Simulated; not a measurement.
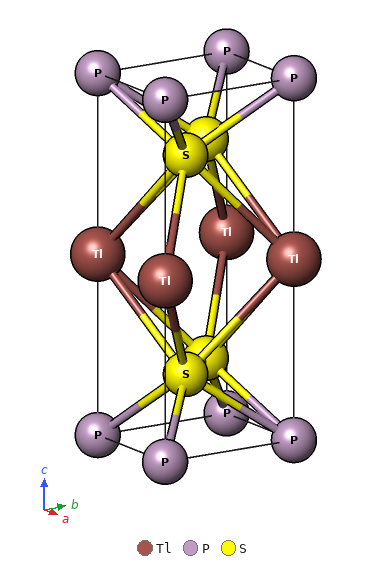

Ball-and-stick representation of a periodic structure, projected slightly off an axis. The lines enclose the conventional unit cell; boundary atoms appear with their images. Cell: a = 4.28 Å, b = 4.28 Å, c = 7.84 Å, α = 90.00°, β = 90.00°, γ = 120.00°.

Provenance: a structure type filled with these elements by a generator (whether the compound takes this form wasn't checked). Earlier steps of the study may have refined or changed the cell and positions. An electronic-structure calculation with the program was run on it.

Q: Explain the picture.

A: Its composition is TlPS₄. It belongs to space group P6/mmm (No. 191) and has a primitive hexagonal lattice. One cell contains 1 Tl, 1 P, 4 S, 6 atoms in all. Tl bonds to twelve S at about 3.4 Å. Each P atom is coordinated by twelve S at about 2.9 Å. S is coordinated by three Tl, three P and three S (about 3.4 Å to Tl, 2.9 Å to P, 2.5 Å to S). The bonds build a three-dimensional framework.

Level of theory: DFT PBE, scalar-relativistic, plane waves, PAW. Settings were a 420 eV plane-wave basis, a 12×12×6 sampling of the Brillouin zone, Gaussian smearing of 0.1 eV, no spin polarisation.

Q: Metal or not?

A: A metal: bands cross the Fermi level.

Q: How charged are the atoms, by the Bader scheme?

A: Tl +0.60 e; P +0.31 e; S -0.23 e.

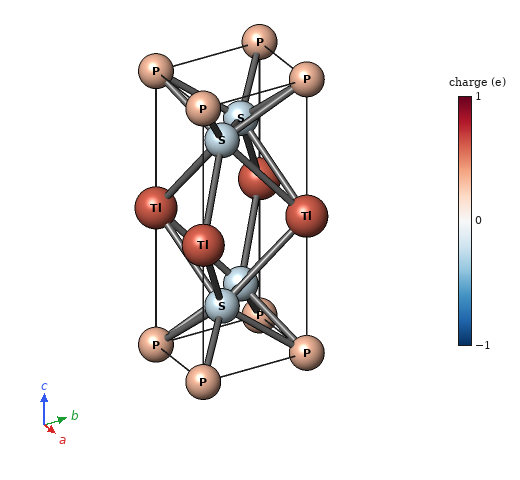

The atoms coloured by those charges. The run's cell of 6 atoms is drawn.

Q: Are forces and stress small enough to call this relaxed?

A: Yes. All forces vanish to within 0.01 eV/Å. The pressure is 0.0 GPa, close to zero.

The PBE single point behind this (6 atoms in its input) took 72 s of wall time on one thread of Arm Neoverse V2, with a peak memory of 0.62 GiB. Command: `dft run input.yaml --threads 1 --pin off --max-ram 2048MiB --backend cpu --events-out ev --progress --plain --runs-dir out`. The host was shared, and the program was a development build.
